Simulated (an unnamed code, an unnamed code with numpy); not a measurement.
# SiO2: band edges, effective masses and transport, part 4 of 4

Aim: where do the bands of SiO2 have their extrema, how heavy are electrons and holes, and what Seebeck coefficient follows?

unnamed code; DFT PBEsol, scalar-relativistic, plane waves, PAW; PAW set soft_1.

So far, gap on the ground-state mesh (eV): step 2 (a first look on a coarse mesh) 5.70; step 3 (relaxation) 5.62; step 4 (tight relaxation) 5.62; step 8 (curvature at the band edges) 5.62.

## (9) Boltzmann transport at constant relaxation time (continued)

Mean of the diagonal. Table of Seebeck coefficient by p-type doping:

```
p-type doping (cm^-3)  300 K (μV/K)  600 K (μV/K)  900 K (μV/K)
               1.0e17           900          1010          1051
               1.0e18           702           812           852
               3.0e18           607           717           758
               1.0e19           504           614           654
               3.0e19           411           519           559
               1.0e20           314           416           456
               3.0e20           233           324           361
               1.0e21           158           225           259
```

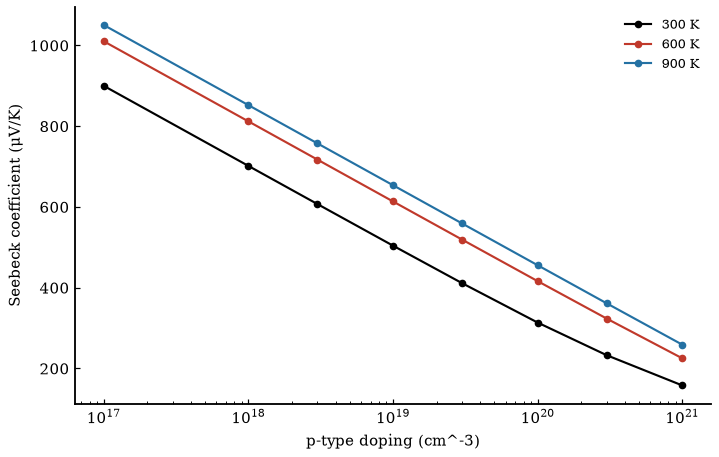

Seebeck coefficient against p-type doping.

The density of states has structure finer than the step of the table below, so its rows give means over 0.5 eV, whole bins alone (the curve runs from -1.5 to 7.1 eV). Peaks (eV: height): -1.06: 10.5, -0.82: 14.7, -0.62: 12.3, -0.30: 17.4.

Table of density of states by energy, zero at the valence-band maximum; means over each step:

```
energy (eV)  density of states (states/eV/cell)
       -1.0                                9.21
       -0.5                                10.5
        0.0                                4.09
        0.5                                   0
        1.0                                   0
        1.5                                   0
        2.0                                   0
        2.5                                   0
        3.0                                   0
        3.5                                   0
        4.0                                   0
        4.5                                   0
        5.0                                   0
        5.5                              0.0259
        6.0                               0.299
        6.5                               0.556
```

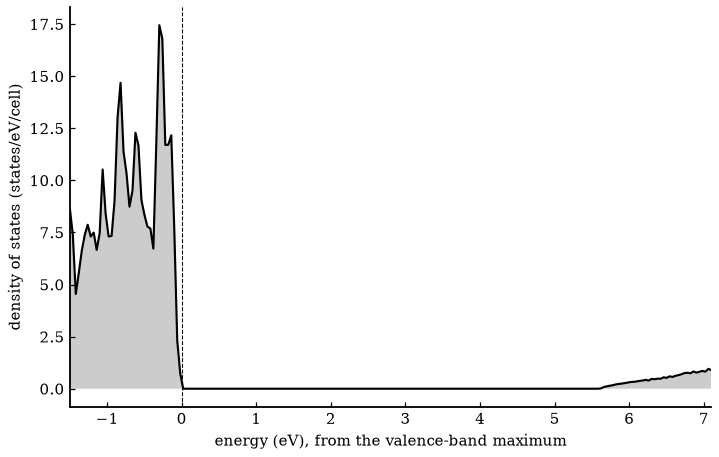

Density of states, plotted against energy.

Settings: bands on 8×8×8 points, 611 star functions (5 a point), sums on 60×60×60; no shift of the gap.

The thermal density-of-states mass of electrons, 0.53 mₑ, agrees with 0.52 mₑ from the curvature and the valley count.

## (10) Outcome

- gap: 5.625 eV, direct
- valence-band maximum: Γ
- conduction-band minimum: Γ
- electron masses (mₑ): 0.51, 0.514, 0.535
- hole masses along [100], from the top branch down (mₑ): 2.5, 2.36
- hole masses along [001], from the top branch down (mₑ): 1.81, 3.02
- Seebeck coefficient at 300 K, n-type 1e19 cm⁻³ (x, y, z): -218, -216, -222 µV/K
- Seebeck coefficient at 300 K, p-type 1e19 cm⁻³ (x, y, z): 516, 515, 481 µV/K

SiO2 has a direct gap of 5.62 eV at this level, from Γ to Γ, with conductivity masses of 0.52 mₑ (from the curvature) for electrons and 3.5 mₑ (thermal average) for holes. The conduction valley is nearly isotropic. At 1e20 cm⁻³ and 300 K the power factor over τ is larger for holes, by a factor of 3.1; equal relaxation times are assumed, which favours heavy bands. Between 1e17 and 1e18 cm⁻³ the Seebeck coefficient of holes falls by 198 µV/K, the (k/e) ln 10 = 198 µV/K a decade of a non-degenerate gas. At 300 K and 1e18 cm⁻³ the holes give a Lorenz number of 2.20e-8 V²/K², against 1.86e-8 for one parabolic band: non-parabolic or further bands raise it, and so does an edge that the interpolation resolves poorly, so the value is rough. Semilocal functionals usually give gaps that are too small, and light masses that are too light along with them. A zone-centre mode is imaginary: this structure is unstable and would distort. The PAW files were made for PBE, whichever functional acts on the valence electrons.

Measured cost of this study's runs, whether or not they are used above (unnamed code, PBEsol, SiO2, 12 atoms, cutoff 600 eV), all on 4 threads of Arm Neoverse V2, shared host:

| run | k-mesh | dense mesh | runs | wall time |
| --- | --- | --- | --- | --- |
| SCF | 4×4×4 | – | 1 | 3.7 s |
| cell relaxation | 6×6×6 | – | 2 | 30 to 43 s each |
| SCF, dense-mesh levels and bands, from a saved state | 6×6×6 | 8×8×8 | 1 | 24 s |
| SCF and states at listed k-points, from a saved state | 6×6×6 | – | 3 | 9.7 to 32 s each |

Each time is that of one step. Some steps read the files of earlier runs, which need not all be listed here.

[Launcher and loader lines and one remark on files are left out of these logs.]

[Logs are printed without paths, hosts, clocks, repeated set-up lines and the standing remarks that a program may print on its own settings, such as how far it seeks lower states.]

[Hosts, paths, dates, database ids (printed as entryN), source tags and the programs' standing remarks are cut or masked in the printed files.]
